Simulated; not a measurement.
# InSe: electron bands under strain

InSe in the trigonal space group R3m, with a = 4.000 Å and c = 25.320 Å. Computed with LDA (a plane-wave cutoff of 420 eV and 6 × 6 × 6 k-points). Changes of the cell edges count from the unstrained cell. Each panel has its zero at its own valence-band top.

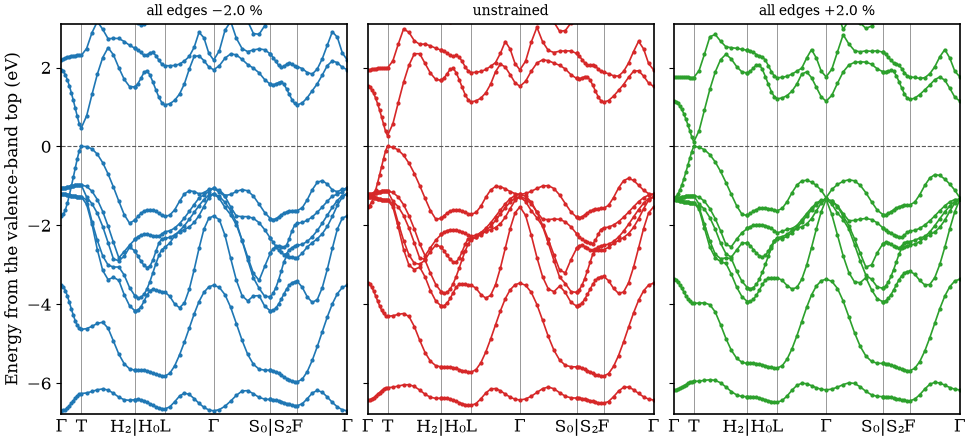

| cell | gap on the path (eV) | smallest vertical gap (eV) | valence top | conduction bottom |
| --- | --- | --- | --- | --- |
| all edges −2.0 % | 0.47 | 0.47 | T | T |
| unstrained | 0.28 | 0.28 | T | T |
| all edges +2.0 % | 0.12 | 0.12 | T | T |

The gap on this path is largest at all edges −2.0 %, 0.47 eV, and smallest at all edges +2.0 %, 0.12 eV. No spin–orbit coupling is included, which for In changes the bands noticeably.

Wall times of the underlying runs (SCF and bands, LDA, InSe, 4 atoms, k-mesh 6×6×6, cutoff 420 eV): 3 runs, 2.2 to 2.4 s each, on 1 × NVIDIA GB200 (shared by up to 2 runs) with 16 threads of Arm Neoverse V2, shared host.
